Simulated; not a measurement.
**Single-point calculation, with input and output: SiO2**

- system: SiO2 (9 atoms in the cell)
- method: DFT PBE, scalar-relativistic, plane waves, PAW, no spin polarisation

The structure derives from an entry of the Crystallography Open Database. Figures and captions count atoms from 1; the log counts them from 0 in places.

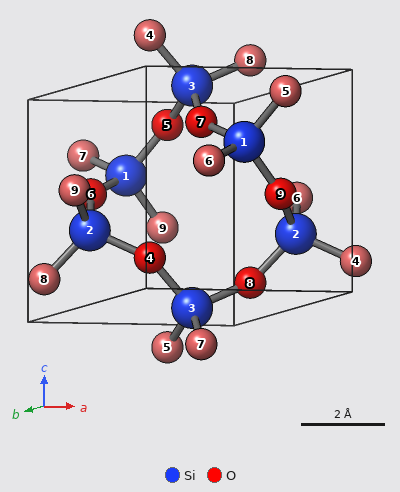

The structure (ball-and-stick view of the cell of the calculation, seen at an oblique angle; neighbours outside the cell are drawn fainter; atoms are numbered from 1 in the order of the input). An atom can appear more than once, as a periodic image.

The input
```yaml
crystal:
  lattice:
    - [5.0206346147, 0.0, 0.0]
    - [-2.5103173073, 4.3479971194, 0.0]
    - [0.0, 0.0, 5.5093019261]
  atoms:
    - { symbol: Si, position: [0.4765386579, 0.0, 0.6666666667] }
    - { symbol: Si, position: [0.0, 0.4765386579, 0.3333333333] }
    - { symbol: Si, position: [0.5234613421, 0.5234613421, 0.0] }
    - { symbol: O, position: [0.2557414551, 0.414463412, 0.2054176643] }
    - { symbol: O, position: [0.585536588, 0.8412780431, 0.8720843309] }
    - { symbol: O, position: [0.1587219569, 0.7442585449, 0.5387509976] }
    - { symbol: O, position: [0.414463412, 0.2557414551, 0.7945823357] }
    - { symbol: O, position: [0.8412780431, 0.585536588, 0.1279156691] }
    - { symbol: O, position: [0.7442585449, 0.1587219569, 0.4612490024] }
basis:
  ecutwfc: 420
kpoints:
  mp_grid: { grid: [6, 6, 4] }
hamiltonian:
  xc: pbe
scf:
  occupations: { method: gaussian, width: 0.05 }
output:
  forces: true
  stress: true
  eigenvalues: true
  write_density: true
  write_potential: true
  elf: true
  volumetric_format: npy
```

Launched with:
```bash
dft run input.yaml --threads 2 --pin off --max-ram 5120MiB --backend cpu --events-out ev --progress --plain --runs-dir out
```

The program's output
```
Engine: dft, x86_64-unknown-linux-gnu
Pseudopotentials: kind: paw
Pseudopotential: Si, paw, valence charge 4, recommended cutoff 420 eV (normal), Si.paw
Pseudopotential: O, paw, valence charge 6, recommended cutoff 420 eV (normal), O.paw
Functional definition: PBE
  parameter kappa = 0.804
  parameter beta = 0.06672455060314922
  exchange = pbe_x(kappa = kappa, mu = beta*pi^2/3)
  correlation = pbe_c(beta = beta)
Crystal: 9 atoms, lattice volume = 120.266 Å³
Basis set: ecut = 420 eV, 2365 PW (Γ), exchange–correlation on 72×72×80 points (8 copies of the dense FFT grid, shifted against one another)
Bands: 33, of which v1, the nominal top of the filled ones, is band 24 counted from 1 (23 counted from 0)
Symmetry: 6 space group operations
Space group: P3221 (ITA 154), of the structure as read, at distance tolerance 4.9e-5 Å
k-points: 24 of 144 (time reversal used)
Non-local potential: Si, projectors of the file, l = 0: 2, l = 1: 2, l = 2: 2
Non-local potential: O, projectors of the file, l = 0: 2, l = 1: 2, l = 2: 1
PAW form: soft (Blöchl's): semilocal exchange-correlation on the pseudo side does not see the compensation charge
PAW one-centre angular grid: Si, 110 points (default); XC on 64 Gauss nodes
PAW one-centre angular grid: O, 110 points (default); XC on 64 Gauss nodes
Initial density: superposition of atomic densities (neutral atoms: chi_scale 0, normalization atom), corrected by the library's trained network
Initial wavefunctions: pseudopotential atomic-orbital guess
Functional: x = pbe(κ = 0.804, μ = 0.2195149727645171), c = pbe(β = 0.06672455060314922)
SCF iter   1: F=—  HF=-5322.220014 eV  |F-HF|=—  |Δ(HF+E_count)|=         —  Δρ=1.52e-3  dr2=1.64e-3  ethr=1.77e-3  ⟨swp⟩=6.7  Hψ=4351  notcnv=0  defer=20
preconditioner: auto → Resta (q_TF=auto, 2.341 Å⁻¹)  ε∞=3.0  [insulator: Δε(μ)=5.675 eV  Ē_g=16.646 eV  σ=0.050 eV  W_gap=1.00  n_scr=22 (ndim 8)  ℏωp=23.5 eV  f_vac=0.149  D(μ)=0.00/eV (n_scr^D=0)  ε∞_Penn≈3.0]
SCF iter   2: F=—  HF=-5322.222057 eV  |F-HF|=—  |Δ(HF+E_count)|=   2.04e-3  Δρ=5.69e-4  dr2=1.53e-4  ethr=3.42e-6  ⟨swp⟩=2.5  Hψ=1579  notcnv=0  defer=32
SCF iter   3: F=—  HF=-5322.222497 eV  |F-HF|=—  |Δ(HF+E_count)|=   4.40e-4  Δρ=2.31e-4  dr2=3.68e-5  ethr=3.18e-7  ⟨swp⟩=2.4  Hψ=1290  notcnv=0  defer=32
SCF iter   4: F=—  HF=-5322.222601 eV  |F-HF|=—  |Δ(HF+E_count)|=   1.04e-4  Δρ=4.13e-5  dr2=1.88e-6  ethr=7.67e-8  ⟨swp⟩=2.0  Hψ=1177  notcnv=0  defer=32
SCF iter   5: F=—  HF=-5322.222604 eV  |F-HF|=—  |Δ(HF+E_count)|=   3.13e-6  Δρ=9.85e-6  dr2=1.50e-7  ethr=3.91e-9  ⟨swp⟩=2.7  Hψ=1373  notcnv=0  defer=32
SCF iter   6: F=-5322.222604 eV  HF=-5322.222604 eV  |F-HF|=1.14e-8  |Δ(HF+E_count)|=   3.63e-7  Δρ=2.19e-6  dr2=4.99e-9  ethr=2.08e-10  ⟨swp⟩=15.6  Hψ=5937  notcnv=0
SCF 1 converged in 6 iterations: F = -5322.222604 eV  dr2 = 4.99e-9
  greatest PAW one-centre occupation: 0.861 electrons in one spin orbital (limit 2), on the O atom at site 8 (counted from 0), in its partial waves of l = 0
SCF converged after 6 iterations
Free energy (F): -5322.222604 eV
Harris-Foulkes:  -5322.222604 eV  (|F-HF|=1.14e-8)
Internal energy: -5322.222604 eV  (E = F + TS)
E sigma→0 (E₀):  -5322.222604 eV
Fermi energy:    4.833366 eV
--- Per-component energies (eV) ---
  E_band       = -228.835677
  E_kinetic    = 1204.082871
  E_local      = -3055.379000  (includes V_loc(G=0)·N_el)
  E_nonlocal   = 359.394693
  E_hartree    = 1101.112632
  E_xc         = -611.702945
  E_vxc        = -709.881401  (∫ρ·V_xc dr)
  E_paw        = -2493.280086  (= ΣΔE_a)
  E_vpaw       = -229.294051  (= ΣTr[D̂ρ^β])
  E_aug_tail   = 0.015604  (compensation charges beyond the density's cutoff)
  E_ewald      = -1826.466373
  E_smearing   = -0.000000  (= −TS)
  E_closure    = 0.000000  (closes the sum)
  Σ components = -5322.222604   (vs F -5322.222604, Δ=0.00e0)
--- Forces (eV/Å), atoms counted from 1 ---
  atom   1  Si    -0.00041503     0.00000000     0.00000000
  atom   2  Si     0.00020751    -0.00035942     0.00000000
  atom   3  Si     0.00020751     0.00035942    -0.00000000
  atom   4  O     -0.00103940     0.00167312    -0.00115171
  atom   5  O     -0.00092926    -0.00173670    -0.00115171
  atom   6  O      0.00196866     0.00006359    -0.00115171
  atom   7  O      0.00196866    -0.00006359     0.00115171
  atom   8  O     -0.00103940    -0.00167312     0.00115171
  atom   9  O     -0.00092926     0.00173670     0.00115171
  max |Σ_I F_I| component: 3.64e-17 eV/Å
--- Stress (GPa, compression-positive) ---
       -0.000390      -0.000000       0.000000
       -0.000000      -0.000390       0.000000
        0.000000       0.000000      -0.005024
  P = ⅓ Tr σ = -0.0019 GPa (-0.019 kbar)
--- Band table (eV; the first three rows and the last of 24) ---
  k-point 0: bands = ["-17.2323", "-15.7916", "-15.7916", "-15.1922", "-15.1585", "-15.1585", "-6.2508", "-6.2508", "-3.4085", "-3.3086", "-3.1587", "-3.1587", "-0.7810", "-0.7810", "-0.6668", "-0.4006", "0.5045", "0.5045", "0.5050", "1.0455", "1.0455", "1.4921", "1.6627", "1.6627", "7.6742", "11.0818", "11.0818", "11.3438", "11.3438", "12.4325", "13.2244", "13.9494", "14.6047"]
  k-point 1: bands = ["-17.1189", "-16.3216", "-15.3536", "-15.1886", "-15.1690", "-15.1500", "-7.0528", "-5.2001", "-3.5556", "-3.4656", "-3.4649", "-2.7630", "-0.8561", "-0.5783", "-0.5627", "-0.2306", "0.2323", "0.3989", "0.4868", "0.5291", "0.9986", "1.6161", "1.7288", "1.9216", "8.2522", "10.8154", "10.9721", "11.0002", "11.9019", "12.5863", "12.6745", "13.8682", "14.1196"]
  k-point 2: bands = ["-16.7968", "-16.7968", "-15.1797", "-15.1797", "-15.1787", "-15.1466", "-7.3563", "-4.2052", "-4.2052", "-3.5653", "-3.5653", "-2.5558", "-0.6301", "-0.6301", "-0.4803", "0.0367", "0.0367", "0.1649", "0.1649", "0.4470", "0.8612", "1.8642", "1.8642", "1.8701", "9.5711", "9.5711", "10.7886", "11.5729", "11.5729", "12.4313", "13.2071", "13.2071", "13.5658"]
  k-point 23: bands = ["-16.7078", "-16.0866", "-16.0866", "-15.2424", "-15.1989", "-15.1989", "-5.7019", "-5.7019", "-4.5629", "-3.0754", "-3.0754", "-2.9163", "-1.1593", "-0.7362", "-0.7362", "0.0837", "0.1236", "0.1236", "1.0794", "1.0794", "1.0917", "1.2297", "1.4267", "1.4267", "10.3875", "11.5608", "11.5608", "11.8037", "11.8037", "11.9139", "12.6236", "12.6236", "13.4325"]
```

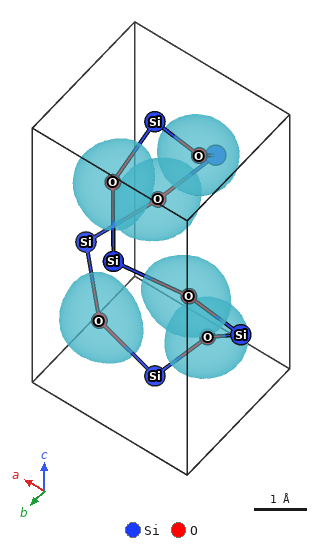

Isosurface of the valence electron density at 0.8 e/Å³ (cyan), seen at an oblique angle. Sticks mark near contacts. The outline is the cell set on symmetry axes. At this value the density breaks into separate islands; it holds about 65 % of the electrons treated as valence. On the grid the lowest density along these lines, outside the cores, is 1 e/Å³ (Si–O, 1.63 Å). Core electrons are frozen (PAW), so the fields are smoothed inside the atomic spheres.

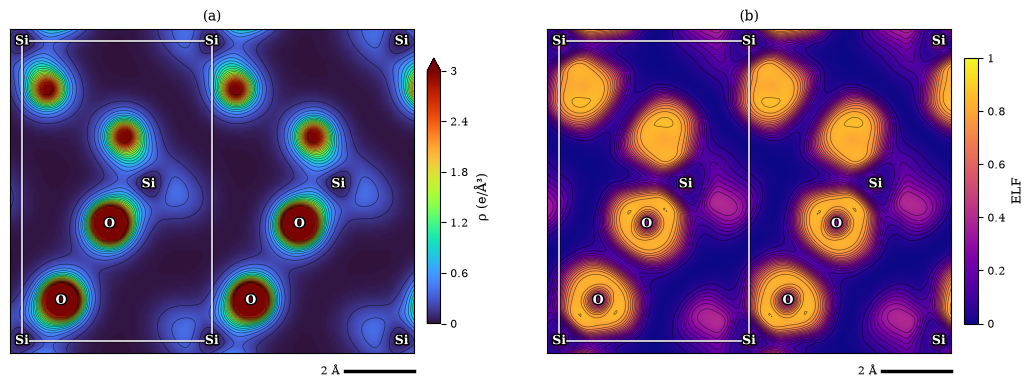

(a) valence electron density; (b) electron localisation function on the (110) plane of the conventional cell. Away from the nuclei the density in this plane falls to 0.007 e/Å³ at its lowest.

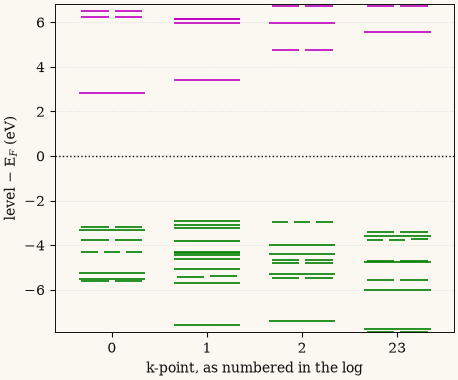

Kohn–Sham levels near the Fermi level (dotted) at the few k-points that the log prints; levels within 0.02 eV of each other stand side by side. Among these points the highest filled and lowest empty levels are 5.75 eV apart; the gap on the full mesh, 5.68 eV, has an edge at a point that isn't printed.

Results in brief

- outcome: converged
- space group (tolerance 0.01 Å): P3₂21 (154)
- electrons treated: 48
- free energy: −5322.2226 eV
- Fermi energy: 4.833 eV
- gap on the k-point mesh: 5.68 eV
- pressure: 0.00 GPa
- largest force (length of the vector): 0.002 eV/Å
- hardware: 2 threads of Intel Xeon @ 2.50GHz (Skylake/Cascade Lake), 32 GiB of memory available, shared host
- wall time: 4.8 s (CPU time 9.3 s)
- peak memory: 0.44 GiB
